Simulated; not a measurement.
# Real and imaginary parts of ε for TiO₂

Anatase (TiO₂), space group I4₁/amd (No. 141); a = 3.784 Å and c = 9.515 Å. The run used LDA, from independent transitions between the bands, on a mesh of 10 × 10 × 10 k-points with the bands interpolated in between, with Gaussian lines of 0.17 eV full width.

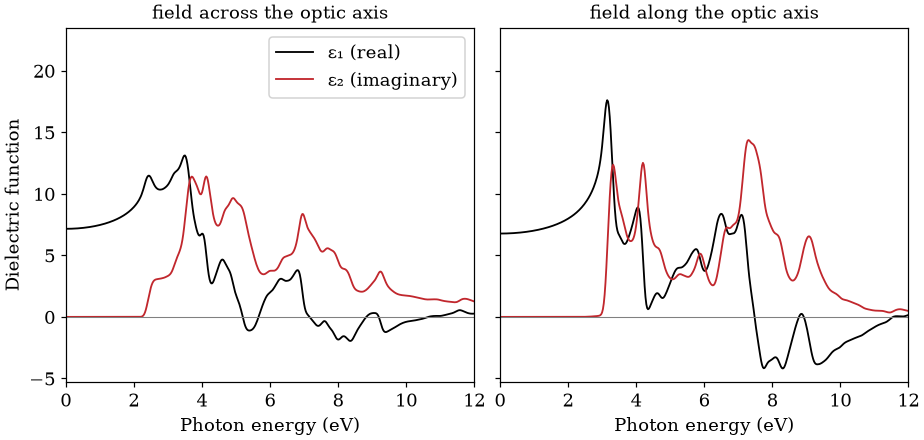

The curve of ε₁ starts from ε∞ = 7.16 with the field across the optic axis, which gives a refractive index of 2.68 for light well below the gap. ε₂ is largest at 4.1 eV (11.4) and almost as large at 3.7 eV, with further clear peaks at 4.9 and 7.0 eV. ε₁ first turns negative at 5.2 eV. With the field along the optic axis, ε₁ starts from 6.77 (an index of 2.60). ε₂ is largest at 7.3 eV, where it reaches 14.4, with further clear peaks at 3.3, 4.2 and 9.1 eV. ε₁ first turns negative at 7.5 eV. The smallest vertical gap is 2.37 eV.

Excitons are missing, so measured absorption is stronger near its onset. Local fields are left out too. The smallest gap of all, 2.03 eV, is indirect; the weak absorption that sets in there needs phonons and is missing here. LDA as a rule gives too small gaps, so direct absorption probably starts at a higher energy in the real crystal.

Unless a measurement is named, the values are calculated.

The run (SCF, optical response and bands, LDA, TiO2, 6 atoms, k-mesh 8×8×8, cutoff 420 eV, dense mesh 10×10×10) took 38 s on 4 threads of Arm Neoverse V1, shared host.
